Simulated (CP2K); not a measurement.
# C3H6O (acetone): HF/3-21G

What is the energy change on altering one bond length of C3H6O (acetone) at HF/3-21G? 

Program for the calculation: CP2K 2026.2.

**The experiment to reproduce.**

From NIST CCCBDB, for the gas: dipole moment 2.88 D.

The results are compared with them further down.

### 1 The system as given

The species is C3H6O (10 atoms), meant as a singlet with charge 0. SMILES: `CC(C)=O`. The shape is that of a PBE0-D4/def2-TZVP optimisation.

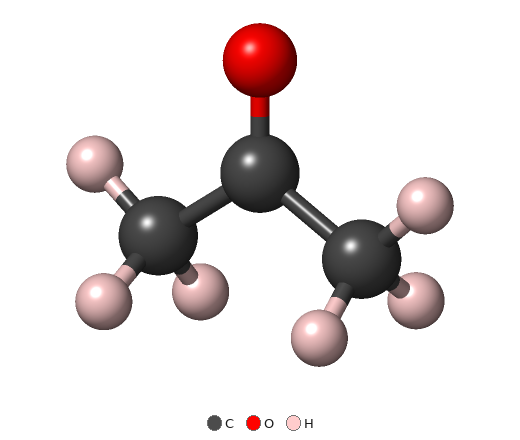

The structure, seen from a chosen angle (carbon dark grey, oxygen red, hydrogen pink).

### 2 A single-point energy at HF/3-21G

The input, job.inp:

```
&FORCE_EVAL
  METHOD QUICKSTEP
  &DFT
    BASIS_SET_FILE_NAME ./3_21g.basis
    POTENTIAL_FILE_NAME POTENTIAL
    CHARGE 0
    MULTIPLICITY 1
    &QS
      METHOD GAPW
      EPS_DEFAULT 1.0E-10
    &END
    # real-space grids
    &MGRID
      CUTOFF 280
      REL_CUTOFF 50
      NGRIDS 4
    &END
    &POISSON
      PERIODIC NONE
      POISSON_SOLVER MULTIPOLE
    &END
    # SCF settings
    &SCF
      SCF_GUESS ATOMIC
      EPS_SCF 1.0E-07
      MAX_SCF 100
      ADDED_MOS 3
      &DIAGONALIZATION
        ALGORITHM STANDARD
      &END
      &MIXING
        METHOD DIRECT_P_MIXING
        ALPHA 0.4
      &END
    &END
    # exchange and correlation
    &XC
      &XC_FUNCTIONAL NONE
      &END
      &HF
        FRACTION 1
        &SCREENING
          EPS_SCHWARZ 1.0E-10
          SCREEN_ON_INITIAL_P F
        &END
        &INTERACTION_POTENTIAL
          POTENTIAL_TYPE COULOMB
        &END
        &MEMORY
          MAX_MEMORY 1050
        &END
      &END
    &END
    # extra output
    &PRINT
      &MOMENTS
        PERIODIC F
        REFERENCE COM
        MAX_MOMENT 1
      &END
      &MO ON
        ENERGIES T
        OCCUPATION_NUMBERS T
        NDIGITS 6
        &EACH
          QS_SCF 0
        &END
        ADD_LAST NUMERIC
      &END
      &LOWDIN ON
      &END
      &HIRSHFELD OFF
      &END
      &MO_MOLDEN ON
        NDIGITS 8
      &END
    &END
  &END
  &SUBSYS
    # box in angstrom
    &CELL
      ABC [angstrom] 10.1 10.2 10.2
      PERIODIC NONE
    &END
    &COORD
      C     -0.763500     0.843700    -0.605500
      C      0.498000     0.046700    -0.400600
      C      0.525100    -0.866200     0.797100
      O      1.435000     0.134800    -1.154100
      H     -1.637300     0.186500    -0.611300
      H     -0.898500     1.540800     0.227000
      H     -0.707800     1.399400    -1.539600
      H     -0.233900    -1.646100     0.683600
      H      1.506700    -1.325600     0.895800
      H      0.276100    -0.314000     1.707400
    &END
    &TOPOLOGY
      &CENTER_COORDINATES
      &END
    &END
    &KIND C
      BASIS_SET 3-21G
      POTENTIAL ALL
      LEBEDEV_GRID 194
      RADIAL_GRID 100
    &END
    &KIND O
      BASIS_SET 3-21G
      POTENTIAL ALL
      LEBEDEV_GRID 194
      RADIAL_GRID 100
    &END
    &KIND H
      BASIS_SET 3-21G
      POTENTIAL ALL
      LEBEDEV_GRID 194
      RADIAL_GRID 100
    &END
  &END
&END

&GLOBAL
  PROJECT_NAME job
  RUN_TYPE ENERGY
  PRINT_LEVEL MEDIUM
&END
```

Started as:

```sh
OMP_NUM_THREADS=1 cp2k.psmp -i job.inp > job.out 2>&1
```

The log of the run, cut to the lines that bear on the results:

```text
CP2K| version string:                                       CP2K version 2026.2
[...]
 GLOBAL| Method name                                                        CP2K
[...]
 GLOBAL| Run type                                                         ENERGY
[...]
 DFT| Spin restricted Kohn-Sham (RKS) calculation                            RKS
 DFT| Multiplicity                                                             1
[...]
 DFT| Charge                                                                   0
[...]
 QS| Method:                                                                GAPW
[...]
 QS| Density cutoff [a.u.]:                                                140.0
[...]
 QS| Relative density cutoff [a.u.]:                                        25.0
[...]
                             - Atoms:                                         10
[...]
                             - Spherical basis functions:                     48
[...]
 Number of electrons:                                                         32
[...]
     1 P_Mix/Diag. 0.40E+00    0.6     0.70912410      -192.1449793575 -1.92E+02
[...]
    18 DIIS/Diag.  0.16E-06    0.3     0.00000004      -190.8878407662  2.84E-14
  *** SCF run converged in    18 steps ***
[...]
  Overlap energy of the core charge distribution:               0.00000733618594
  Self energy of the core charge distribution:               -168.71120383823850
  Core Hamiltonian energy:                                    -24.65147456070030
  Hartree energy:                                              59.76851600093930
  Exchange-correlation energy:                                  0.00000000000000
  Hartree-Fock Exchange energy:                               -25.81280885039465
[...]
                     Mulliken Population Analysis
 #  Atom  Element  Kind  Atomic population                           Net charge
       1     C        1          6.681034                             -0.681034
       2     C        1          5.488682                              0.511318
       3     C        1          6.680909                             -0.680909
       4     O        2          8.545836                             -0.545836
       5     H        3          0.777680                              0.222320
       6     H        3          0.772558                              0.227442
       7     H        3          0.751494                              0.248506
       8     H        3          0.772531                              0.227469
       9     H        3          0.751571                              0.248429
      10     H        3          0.777705                              0.222295
 # Total charge                             32.000000                 -0.000000
[...]
  Dipole moment [Debye]
    X= -0.2428901E+01 Y= -0.2275084E+00 Z=  0.1953916E+01  Total=      3.1255570
 ENERGY| Total FORCE_EVAL ( QS ) energy [hartree]           -190.887840766186855
[...]
```

It took 6.3 s on 1 thread of Arm Neoverse V1, shared host; peak memory 0.56 GiB.

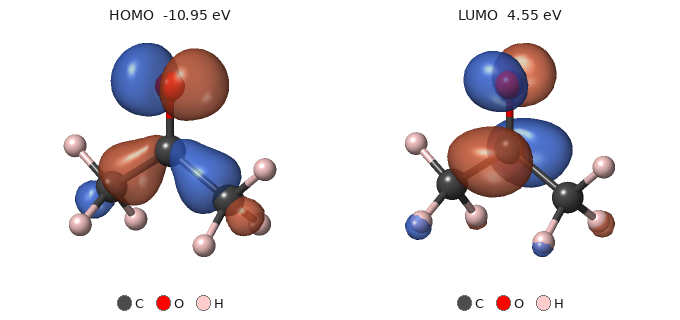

Frontier orbitals of this run, surfaces at ±0.2 Å^-3/2.

### 3 The distorted shape, same level

The input, job.inp:

```
&GLOBAL
   PROJECT job
   RUN_TYPE ENERGY
   PRINT_LEVEL MEDIUM
&END GLOBAL
&FORCE_EVAL
   METHOD QS
   &DFT
      BASIS_SET_FILE_NAME ./3_21g.basis
      POTENTIAL_FILE_NAME POTENTIAL
      &QS
         METHOD GAPW
         EPS_DEFAULT 1.0E-10
      &END QS
      ! real-space grids
      &MGRID
         CUTOFF 280
         REL_CUTOFF 50
         NGRIDS 4
      &END MGRID
      ! cluster boundary conditions
      &POISSON
         PERIODIC NONE
         POISSON_SOLVER MULTIPOLE
      &END POISSON
      &SCF
         SCF_GUESS ATOMIC
         EPS_SCF 1.0E-07
         MAX_SCF 100
         ADDED_MOS 3
         &DIAGONALIZATION
            ALGORITHM STANDARD
         &END DIAGONALIZATION
         &MIXING
            METHOD DIRECT_P_MIXING
            ALPHA 0.4
         &END MIXING
      &END SCF
      ! exchange and correlation
      &XC
         &XC_FUNCTIONAL NONE
         &END XC_FUNCTIONAL
         ! exact exchange
         &HF
            FRACTION 1
            &SCREENING
               EPS_SCHWARZ 1.0E-10
            &END SCREENING
            &MEMORY
               MAX_MEMORY 1050
            &END MEMORY
         &END HF
      &END XC
      ! extra output
      &PRINT
         &MOMENTS
            PERIODIC F
            REFERENCE COM
            MAX_MOMENT 1
         &END MOMENTS
         &MO ON
            ENERGIES T
            OCCUPATION_NUMBERS T
            NDIGITS 6
            &EACH
               QS_SCF 0
            &END EACH
            ADD_LAST NUMERIC
         &END MO
         &LOWDIN ON
         &END LOWDIN
         &HIRSHFELD OFF
         &END HIRSHFELD
         &MO_MOLDEN ON
            NDIGITS 8
         &END MO_MOLDEN
      &END PRINT
   &END DFT
   &SUBSYS
      &CELL
         ABC 10.5 10.4 10.3
         PERIODIC NONE
      &END CELL
      &COORD
         SCALED T
         C    0.41548462   0.59768188   0.43008417
         C    0.57166776   0.49805851   0.45594495
         C    0.57424871   0.41027966   0.57222650
         O    0.66090586   0.50652966   0.38278961
         H    0.33226557   0.53448957   0.42952107
         H    0.40262748   0.66471072   0.51090942
         H    0.42078938   0.65111457   0.33939485
         H    0.50196300   0.33528928   0.56120709
         H    0.66773443   0.36610659   0.58180903
         H    0.55053443   0.46337582   0.66060515
      &END COORD
      &KIND C
         BASIS_SET 3-21G
         POTENTIAL ALL
         LEBEDEV_GRID 194
         RADIAL_GRID 100
      &END KIND
      &KIND O
         BASIS_SET 3-21G
         POTENTIAL ALL
         LEBEDEV_GRID 194
         RADIAL_GRID 100
      &END KIND
      &KIND H
         BASIS_SET 3-21G
         POTENTIAL ALL
         LEBEDEV_GRID 194
         RADIAL_GRID 100
      &END KIND
   &END SUBSYS
&END FORCE_EVAL
```

Started as:

```sh
OMP_NUM_THREADS=1 cp2k.psmp job.inp > job.out
```

The log of the run, cut to the lines that bear on the results:

```text
CP2K| version string:                                       CP2K version 2026.2
[...]
 GLOBAL| Method name                                                        CP2K
[...]
 GLOBAL| Run type                                                         ENERGY
[...]
 DFT| Spin restricted Kohn-Sham (RKS) calculation                            RKS
 DFT| Multiplicity                                                             1
[...]
 DFT| Charge                                                                   0
[...]
 QS| Method:                                                                GAPW
[...]
 QS| Density cutoff [a.u.]:                                                140.0
[...]
 QS| Relative density cutoff [a.u.]:                                        25.0
[...]
                             - Atoms:                                         10
[...]
                             - Spherical basis functions:                     48
[...]
 Number of electrons:                                                         32
[...]
     1 P_Mix/Diag. 0.40E+00    0.6     0.67306174      -191.6158601341 -1.92E+02
[...]
    19 DIIS/Diag.  0.15E-06    0.3     0.00000005      -190.8359966210 -4.55E-13
  *** SCF run converged in    19 steps ***
[...]
  Overlap energy of the core charge distribution:               0.00000723568366
  Self energy of the core charge distribution:               -168.71120383823850
  Core Hamiltonian energy:                                    -25.10923881391884
  Hartree energy:                                              60.20112678123667
  Exchange-correlation energy:                                  0.00000000000000
  Hartree-Fock Exchange energy:                               -25.65008163617319
[...]
  Dipole moment [Debye]
    X= -0.2131967E+01 Y= -0.5093450E+00 Z=  0.2107627E+01  Total=      3.0408566
 ENERGY| Total FORCE_EVAL ( QS ) energy [hartree]           -190.835996621040294
[...]
```

Wall time 6.9 s (1 thread of Arm Neoverse V1, shared host); peak memory 0.56 GiB.

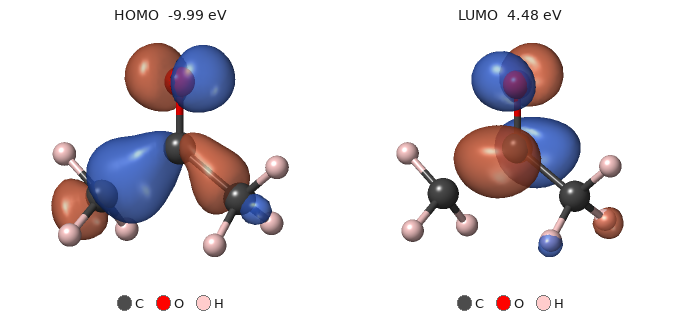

Frontier orbitals of this run, surfaces at ±0.2 Å^-3/2.

### 4 Outcome

At HF/3-21G:

| quantity | value |
| --- | --- |
| first shape: total energy | -190.88784 Eh |
| first shape: dipole moment | 3.13 D |
| first shape: HOMO energy | -10.95 eV |
| first shape: LUMO energy | 4.55 eV |
| first shape: HOMO–LUMO gap | 15.51 eV |
| distorted shape: total energy | -190.83600 Eh |
| distorted shape: dipole moment | 3.04 D |
| distorted shape: HOMO energy | -9.99 eV |
| distorted shape: LUMO energy | 4.48 eV |
| distorted shape: HOMO–LUMO gap | 14.47 eV |
| energy change with the C1–C2 bond stretched from 1.506 to 1.958 Å | 1.411 eV |

**Reading.** With the C1–C2 bond stretched from 1.506 to 1.958 Å the energy rises by 1.41 eV (136 kJ/mol). The first shape isn't relaxed at this level, so the change isn't measured from a minimum. Experiment gives 2.88 D for the dipole moment (NIST CCCBDB), so the computed value is 0.25 D (9 %) too high.
